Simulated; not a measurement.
# Optical absorption of RbBr by PBE, r²SCAN and LDA

RbBr (space group Fm3̄m, No. 225), a = 6.854 Å. The same cell was run with PBE, r²SCAN and LDA on 8 × 8 × 8 k-points, for independent particles. The plot shows ε₂.

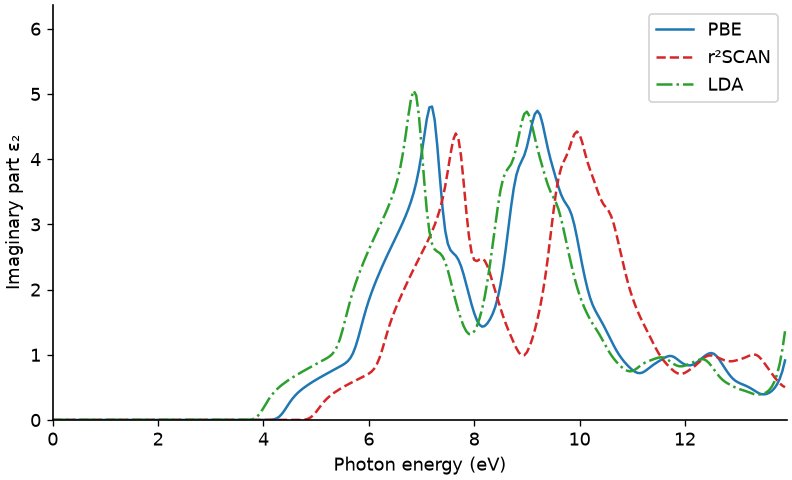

| functional | smallest vertical gap (eV) | ε∞ | one peak of ε₂ (eV) |
| --- | --- | --- | --- |
| PBE | 4.36 | 2.82 | 7.2 |
| r²SCAN | 4.97 | 2.64 | 7.7 |
| LDA | 3.95 | 2.95 | 6.9 |

r²SCAN opens the widest vertical gap, 4.97 eV, 1.02 eV more than LDA, and has the lowest ε∞. Small bumps can be left over from the k-mesh. No excitons are included, and in a crystal with so wide a gap they dominate the measured onset. Local fields are left out. All of these functionals as a rule give too small a gap.

Values given without a source come from calculations.

What the underlying runs cost (SCF and optical response, RbBr, 2 atoms, k-mesh 6×6×6, dense mesh 8×8×8), all on 4 threads of Intel Xeon 6975P-C (Granite Rapids), shared host:

| level | cutoff | wall time |
| --- | --- | --- |
| PBE | 420 eV | 3.1 s |
| LDA | 420 eV | 3.1 s |
| r2SCAN | 500 eV | 5.5 s |
